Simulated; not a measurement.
# C₂H₅OS radical: one molecule under many settings

Aim: run C₂H₅OS radical under a spread of inputs, and see what each costs and gives.

The runs use an electronic-structure code, Gaussian basis; the settings change from run to run.

## Step 1: The relaxed structure

The structure was relaxed beforehand with PBE0-D4 in a triple-zeta def2 set.

SMILES `[CH2]S(C)=O`, 9 atoms, charge 0, spin multiplicity 2.

Atoms are counted from 1 here; the program's logs count them from 0.

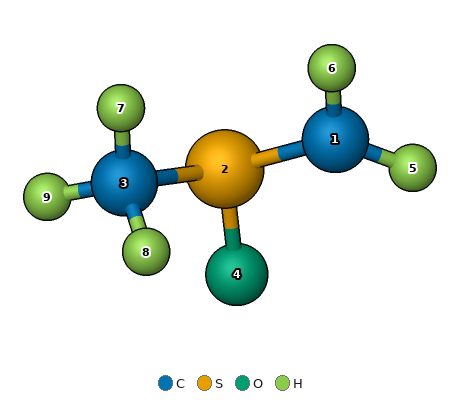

The structure; carbon blue, sulfur amber, oxygen teal, hydrogen green; atoms are numbered from 1 in the order of the file.

## Step 2: wPBEh/def2-TZVPP

Options: a grid of angular degree 47.

Contents of in.yaml:

```yaml
crystal:
  periodic: [false, false, false]
  atoms:
    - {symbol: C, position_ang: [-0.435558, 1.273009, -0.614029]}
    - {symbol: S, position_ang: [-0.529961, -0.435257, -0.630745]}
    - {symbol: C, position_ang: [0.396323, -0.797650, 0.874559]}
    - {symbol: O, position_ang: [0.203264, -1.003002, -1.776673]}
    - {symbol: H, position_ang: [-0.407978, 1.758782, -1.581343]}
    - {symbol: H, position_ang: [-0.841640, 1.793977, 0.245366]}
    - {symbol: H, position_ang: [-0.072653, -0.290070, 1.718189]}
    - {symbol: H, position_ang: [1.425597, -0.468390, 0.735575]}
    - {symbol: H, position_ang: [0.351107, -1.877701, 1.012201]}
basis:
  gaussian: {orbitals: def2-TZVPP, final_grid: {core_spheres: 20, valence_spheres: 16, degree: 47}}
magnetization: {spin_polarized: true, initial_magnetization: 1}
hamiltonian: {xc: {name: wPBEh}}
output: {forces: true}
```

Run with:

```sh
> dft run in.yaml --threads 4 --pin off --events-out ev --progress --plain --max-ram 10444MiB
```

The log of the run (excerpt; [...] marks lines left out):

```text
Functional definition: wPBEh
  name "wPBEh"
  cite "Heyd, Scuseria & Ernzerhof, J. Chem. Phys. 118, 8207 (2003) doi:10.1063/1.1564060"
  cite "Krukau, Vydrov, Izmaylov & Scuseria, J. Chem. Phys. 125, 224106 (2006) doi:10.1063/1.2404663"
  cite "Heyd & Scuseria, J. Chem. Phys. 120, 7274 (2004) doi:10.1063/1.1668634"
  cite "Ernzerhof & Perdew, J. Chem. Phys. 109, 3313 (1998) doi:10.1063/1.476928"
  cite "Perdew, Burke & Ernzerhof, Phys. Rev. Lett. 77, 3865 (1996) doi:10.1103/PhysRevLett.77.3865"
  parent pbe
[...]
1121 factors; their error is unknown
97 factors; integrals over basis functions are off by at most 3.9e-7 eV
[...]
mean field -15029.80831608 eV, -552.3352680460 hartree, gradient 7.8e-6 eV, S^2 0.759078; 0 other end points of the search recorded, 0 dependent functions left out
[...]
reference -15029.80835150 eV, -552.3352693476 hartree; 21, 20 occupied and 184, 185 virtual orbitals, 1121 factors
Total energy: -15029.80835150 eV, -552.3352693476 hartree
Atom 0 at    -0.435558     1.273009    -0.614029 Å, force    -0.016588     0.057277    -0.015737 eV/Å
Atom 1 at    -0.529961    -0.435257    -0.630745 Å, force    -0.022507    -0.000934     0.007376 eV/Å
Atom 2 at     0.396323    -0.797650     0.874559 Å, force     0.022554    -0.020090     0.041530 eV/Å
Atom 3 at     0.203264    -1.003002    -1.776673 Å, force     0.014760    -0.013674    -0.024843 eV/Å
Atom 4 at    -0.407978     1.758782    -1.581343 Å, force    -0.002379    -0.012177     0.035155 eV/Å
Atom 5 at    -0.841640     1.793977     0.245366 Å, force     0.013963    -0.016330    -0.027158 eV/Å
Atom 6 at    -0.072653    -0.290070     1.718189 Å, force     0.017217    -0.016492    -0.024070 eV/Å
Atom 7 at     1.425597    -0.468390     0.735575 Å, force    -0.030937    -0.012750     0.007935 eV/Å
Atom 8 at     0.351107    -1.877701     1.012201 Å, force     0.003919     0.035170    -0.000188 eV/Å
Dipole moment:    -0.126582     0.327148     0.686996 e Å
```

Run time: 6 s. Hardware: 4 threads of Arm Neoverse V2, shared host; peak memory 0.6 GiB.

Largest force 0.062 eV/Å, dipole 3.71 D, ⟨S²⟩ 0.759.

## Step 3: rPW86-PBE/cc-pVDZ

Options: charge +1, multiplicity 1, atoms shaken by 0.08 Å, rVV10 dispersion.

Contents of in.yaml:

```yaml
crystal:
  periodic: [false, false, false]
  atoms:
    - {symbol: C, position_ang: [-0.479289, 1.368723, -0.632438]}
    - {symbol: S, position_ang: [-0.585758, -0.343573, -0.562863]}
    - {symbol: C, position_ang: [0.437032, -0.777611, 0.787688]}
    - {symbol: O, position_ang: [0.216303, -0.900707, -1.785480]}
    - {symbol: H, position_ang: [-0.409351, 1.651527, -1.575389]}
    - {symbol: H, position_ang: [-0.822768, 1.807669, 0.265432]}
    - {symbol: H, position_ang: [-0.172148, -0.252400, 1.810200]}
    - {symbol: H, position_ang: [1.306578, -0.496253, 0.599166]}
    - {symbol: H, position_ang: [0.181583, -1.915055, 1.101975]}
basis:
  gaussian: {orbitals: cc-pVDZ}
total_charge: 1
hamiltonian: {xc: {name: rPW86-PBE}, dispersion: rvv10}
output: {forces: true}
```

Launched as before.

The log of the run (excerpt; [...] marks lines left out):

```text
Functional definition: rPW86-PBE+rVV10
  name "rPW86-PBE+rVV10"
  cite "Murray, Lee & Langreth, J. Chem. Theory Comput. 5, 2754 (2009) doi:10.1021/ct900365q"
  cite "Perdew, Burke & Ernzerhof, Phys. Rev. Lett. 77, 3865 (1996) doi:10.1103/PhysRevLett.77.3865"
  cite "Vydrov & Van Voorhis, J. Chem. Phys. 133, 244103 (2010) doi:10.1063/1.3521275"
  cite "Sabatini, Gorni & de Gironcoli, Phys. Rev. B 87, 041108(R) (2013) doi:10.1103/PhysRevB.87.041108"
  parent "pbe"
[...]
1036 factors; their error is unknown
[...]
mean field -15038.75095096 eV, -552.6639038164 hartree, gradient 4.0e-5 eV, S^2 0.000000; 2 other end points of the search recorded, 0 dependent functions left out
[...]
reference -15038.75103181 eV, -552.6639067876 hartree; 20, 20 occupied and 65, 65 virtual orbitals, 1036 factors
Total energy: -15038.75103181 eV, -552.6639067876 hartree
Atom 0 at    -0.479289     1.368723    -0.632438 Å, force    -0.943374    -3.381592     4.490887 eV/Å
Atom 1 at    -0.585758    -0.343573    -0.562863 Å, force     2.377513     0.557589    -3.335367 eV/Å
Atom 2 at     0.437032    -0.777611     0.787688 Å, force   -11.559108    -4.289876     7.664183 eV/Å
Atom 3 at     0.216303    -0.900707    -1.785480 Å, force    -1.606079    -0.560830     0.572875 eV/Å
Atom 4 at    -0.409351     1.651527    -1.575389 Å, force     0.331047     2.383817    -4.952748 eV/Å
Atom 5 at    -0.822768     1.807669     0.265432 Å, force    -0.509991     1.498210     1.021250 eV/Å
Atom 6 at    -0.172148    -0.252400     1.810200 Å, force     2.090512    -0.923044    -2.608221 eV/Å
Atom 7 at     1.306578    -0.496253     0.599166 Å, force     8.747225     2.600218    -1.619361 eV/Å
Atom 8 at     0.181583    -1.915055     1.101975 Å, force     1.072255     2.115508    -1.233499 eV/Å
Dipole moment:    -0.230422     0.489420     0.761305 e Å
```

It took 2.7 s on 4 threads of Arm Neoverse V2, shared host.

Largest force 14.517 eV/Å.

## Step 4: B2PLYP/aug-cc-pVTZ

Options: relativity set to scalar, the search for lower states set to off.

Contents of in.yaml:

```yaml
crystal:
  periodic: [false, false, false]
  atoms:
    - {symbol: C, position_ang: [-0.435558, 1.273009, -0.614029]}
    - {symbol: S, position_ang: [-0.529961, -0.435257, -0.630745]}
    - {symbol: C, position_ang: [0.396323, -0.797650, 0.874559]}
    - {symbol: O, position_ang: [0.203264, -1.003002, -1.776673]}
    - {symbol: H, position_ang: [-0.407978, 1.758782, -1.581343]}
    - {symbol: H, position_ang: [-0.841640, 1.793977, 0.245366]}
    - {symbol: H, position_ang: [-0.072653, -0.290070, 1.718189]}
    - {symbol: H, position_ang: [1.425597, -0.468390, 0.735575]}
    - {symbol: H, position_ang: [0.351107, -1.877701, 1.012201]}
basis:
  gaussian: {orbitals: aug-cc-pVTZ}
magnetization: {spin_polarized: true, initial_magnetization: 1}
hamiltonian: {xc: {name: B2PLYP}, pseudopotentials: {relativity: scalar}}
scf: {lower_state_search: off}
```

Launched as before.

The log of the run (excerpt; [...] marks lines left out):

```text
Functional definition: B2PLYP
  name "B2PLYP"
  cite "Grimme, J. Chem. Phys. 124, 034108 (2006) doi:10.1063/1.2148954"
  cite "Becke, Phys. Rev. A 38, 3098 (1988) doi:10.1103/PhysRevA.38.3098"
  cite "Lee, Yang & Parr, Phys. Rev. B 37, 785 (1988) doi:10.1103/PhysRevB.37.785"
[...]
1720 factors; integrals over basis functions are off by at most 1.0e-3 eV
[...]
mean field -15051.98256798 eV, -553.1501567731 hartree, gradient 4.9e-6 eV, S^2 0.762871; 0 other end points of the search recorded, 0 dependent functions left out
8 core orbitals not correlated: weight in the atoms' cores, before any rotation towards them, 1.000 or more for the frozen orbitals, at most 0.000 for the correlated occupied ones
reference -15051.98275842 eV, -553.1501637716 hartree; 13, 12 occupied and 282, 283 virtual orbitals, 1720 factors
second order -25.35746226 eV of doubles, -0.00000000 eV of singles
Total energy: -15058.82927323 eV, -553.4017685502 hartree
Relativity: scalar
Checks for a lower state left out: stability, starts, cluster_reference, orbital_swaps, neighbouring_geometries, increment
```

It took 10 s on 4 threads of Arm Neoverse V2, shared host; peak memory 1.2 GiB.

⟨S²⟩ 0.763.

## Step 5: revPBE0/pcseg-2

This run has a point charge of -1.00 e beside it.

Edit in.yaml of step 4 so:

```diff
@@ -13,5 +13,5 @@
 basis:
-  gaussian: {orbitals: aug-cc-pVTZ}
+  gaussian: {orbitals: pcseg-2, point_charges: [{charge: -1.00, position_ang: [4.068, -0.285, -0.077]}]}
 magnetization: {spin_polarized: true, initial_magnetization: 1}
-hamiltonian: {xc: {name: B2PLYP}, pseudopotentials: {relativity: scalar}}
-scf: {lower_state_search: off}
+hamiltonian: {xc: {name: revPBE0}}
+output: {forces: true}
```

Launched as before.

The log of the run (excerpt; [...] marks lines left out):

```text
Functional definition: revPBE0
  name "revPBE0"
  cite "Zhang & Yang, Phys. Rev. Lett. 80, 890 (1998) doi:10.1103/PhysRevLett.80.890"
  cite "Adamo & Barone, J. Chem. Phys. 110, 6158 (1999) doi:10.1063/1.478522"
  cite "Perdew, Burke & Ernzerhof, Phys. Rev. Lett. 77, 3865 (1996) doi:10.1103/PhysRevLett.77.3865"
[...]
1013 factors; their error is unknown
[...]
mean field -15034.04999244 eV, -552.4911467769 hartree, gradient 2.4e-5 eV, S^2 0.759317; 0 other end points of the search recorded, 0 dependent functions left out
[...]
reference -15034.05003340 eV, -552.4911482823 hartree; 21, 20 occupied and 173, 174 virtual orbitals, 1013 factors
Total energy: -15034.05003340 eV, -552.4911482823 hartree
Atom 0 at    -0.435558     1.273009    -0.614029 Å, force    -0.163153     0.274786    -0.043694 eV/Å
Atom 1 at    -0.529961    -0.435257    -0.630745 Å, force     0.072345    -0.129286     0.203210 eV/Å
Atom 2 at     0.396323    -0.797650     0.874559 Å, force     0.135329     0.035828     0.116399 eV/Å
Atom 3 at     0.203264    -1.003002    -1.776673 Å, force    -0.177360    -0.177653    -0.381579 eV/Å
Atom 4 at    -0.407978     1.758782    -1.581343 Å, force     0.056709     0.003273     0.047607 eV/Å
Atom 5 at    -0.841640     1.793977     0.245366 Å, force     0.050376     0.003371    -0.011091 eV/Å
Atom 6 at    -0.072653    -0.290070     1.718189 Å, force    -0.067444     0.003019    -0.006002 eV/Å
Atom 7 at     1.425597    -0.468390     0.735575 Å, force     0.312466    -0.047428    -0.118722 eV/Å
Atom 8 at     0.351107    -1.877701     1.012201 Å, force     0.007164     0.013028    -0.016052 eV/Å
Dipole moment:     0.149244     0.302656     0.732226 e Å
```

It took 3.3 s on 4 threads of Arm Neoverse V2, shared host; peak memory 0.47 GiB.

Largest force 0.457 eV/Å, dipole 3.87 D, ⟨S²⟩ 0.759.

## Step 6: LC-wPBE/aug-cc-pVDZ

Options: multiplicity 4.

Edit in.yaml of step 5 so:

```diff
@@ -13,5 +13,5 @@
 basis:
-  gaussian: {orbitals: pcseg-2, point_charges: [{charge: -1.00, position_ang: [4.068, -0.285, -0.077]}]}
-magnetization: {spin_polarized: true, initial_magnetization: 1}
-hamiltonian: {xc: {name: revPBE0}}
+  gaussian: {orbitals: aug-cc-pVDZ}
+magnetization: {spin_polarized: true, initial_magnetization: 3}
+hamiltonian: {xc: {name: LC-wPBE}}
 output: {forces: true}
```

Same command.

The log of the run (excerpt; [...] marks lines left out):

```text
Functional definition: LC-wPBE
  name "LC-wPBE"
  cite "Vydrov & Scuseria, J. Chem. Phys. 125, 234109 (2006) doi:10.1063/1.2409292"
  cite "Heyd & Scuseria, J. Chem. Phys. 120, 7274 (2004) doi:10.1063/1.1668634"
  cite "Ernzerhof & Perdew, J. Chem. Phys. 109, 3313 (1998) doi:10.1063/1.476928"
  cite "Perdew, Burke & Ernzerhof, Phys. Rev. Lett. 77, 3865 (1996) doi:10.1103/PhysRevLett.77.3865"
  parent pbe
[...]
1295 factors; their error is unknown
694 factors; integrals over basis functions are off by at most 1.2e-5 eV
[...]
mean field -15024.06805037 eV, -552.1243171720 hartree, gradient 2.8e-5 eV, S^2 3.762511; 6 other end points of the search recorded, 0 dependent functions left out
[...]
reference -15024.06805039 eV, -552.1243171726 hartree; 22, 19 occupied and 119, 122 virtual orbitals, 1295 factors
Total energy: -15024.06805039 eV, -552.1243171726 hartree
Atom 0 at    -0.435558     1.273009    -0.614029 Å, force    -0.893643     0.613680    -0.466236 eV/Å
Atom 1 at    -0.529961    -0.435257    -0.630745 Å, force    -5.751630     2.964730     4.382649 eV/Å
Atom 2 at     0.396323    -0.797650     0.874559 Å, force     1.232717    -1.140006    -0.274841 eV/Å
Atom 3 at     0.203264    -1.003002    -1.776673 Å, force     4.430716    -3.114562    -4.208883 eV/Å
Atom 4 at    -0.407978     1.758782    -1.581343 Å, force     0.342389     0.372490    -0.196259 eV/Å
Atom 5 at    -0.841640     1.793977     0.245366 Å, force     0.186297     0.406600     0.406859 eV/Å
Atom 6 at    -0.072653    -0.290070     1.718189 Å, force    -0.170718     0.185203    -0.106737 eV/Å
Atom 7 at     1.425597    -0.468390     0.735575 Å, force     0.440338    -0.087722     0.259849 eV/Å
Atom 8 at     0.351107    -1.877701     1.012201 Å, force     0.183535    -0.200414     0.203601 eV/Å
Dipole moment:     0.042243     0.342388     0.592692 e Å
```

It took 7 s on 4 threads of Arm Neoverse V2, shared host; peak memory 0.43 GiB.

Largest force 7.815 eV/Å, dipole 3.29 D, ⟨S²⟩ 3.763.

(Part 1 of 2 ends here.)
